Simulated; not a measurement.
# Dielectric function of AlP

AlP, cubic, space group F4̄3m (No. 216), a = 5.451 Å. The run used PBE, for independent particles, on a mesh of 16 × 16 × 16 k-points, with Gaussian lines of 0.25 eV full width.

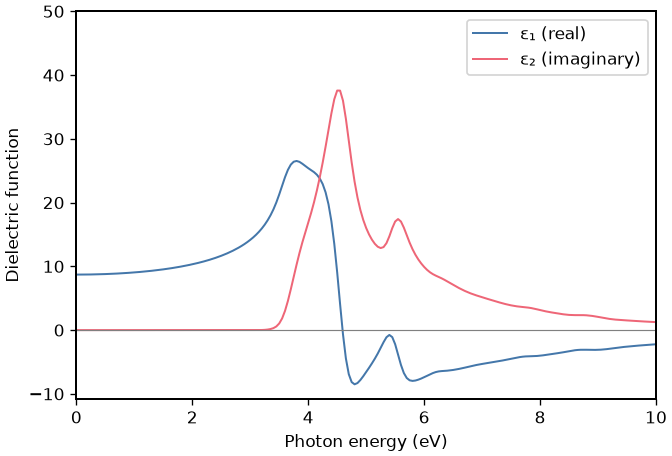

**What refractive index does the plot give for light well below the gap?** √8.71 = 2.95.

**At which photon energy is ε₂ largest?** At 4.5 eV.

The attraction between electron and hole is left out; it would move strength to lower energies. Local fields are left out too. The smallest gap of all, 1.70 eV on the mesh, is indirect; the weak absorption that sets in there needs phonons and is missing here. PBE as a rule gives too small gaps, so direct absorption probably starts at a higher energy in the real crystal.

Values given without a source come from calculations.

Run time: 6.7 s on 4 threads of Arm Neoverse V1, shared host (SCF and optical response, PBE, AlP, 2 atoms, k-mesh 7×7×7, cutoff 420 eV, dense mesh 16×16×16).
